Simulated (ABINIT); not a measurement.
# AlN: electron bands

AlN (space group F4̄3m, No. 216), with a = 4.368 Å. These bands were computed with PBE in ABINIT (a plane-wave cutoff of 980 eV). Dots are the computed points. Zero is the top of the valence band.

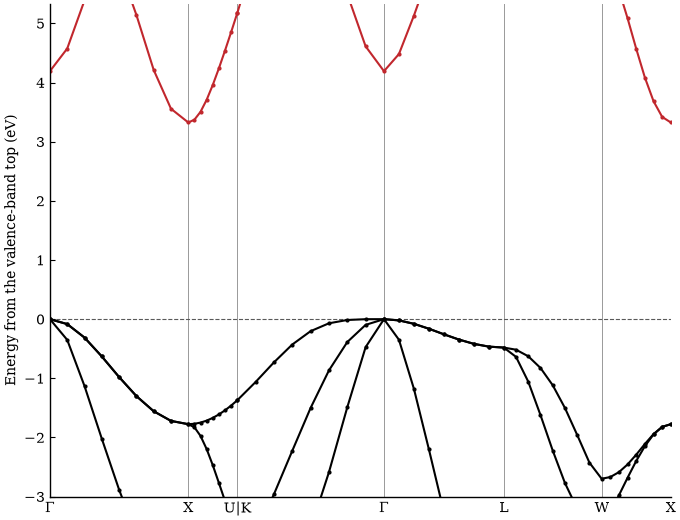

## Read from the plot

1. Where on the path does the valence band peak?
2. Where does the lowest empty state lie?
3. Is the gap on this path direct, and how large is it?

## Answers

1. At Γ.
2. At X.
3. Indirect, 3.32 eV; the smallest vertical gap is 4.19 eV.

PBE as a rule gives too small a gap, so the measured one is probably larger. AlN normally takes another structure (P6₃mc).

Wall times in the study that this comes from, which may hold more runs than are used here (ABINIT, PBE, AlN, 2 atoms, cutoff 36 Ha), all on 4 MPI ranks of Arm Neoverse V1, shared host:

| run | k-mesh | wall time |
| --- | --- | --- |
| SCF | 8×8×8 | 4.5 s |
| bands | – | 3.8 s |

Each time is that of one step. Some steps read the files of earlier runs, which need not all be listed here.
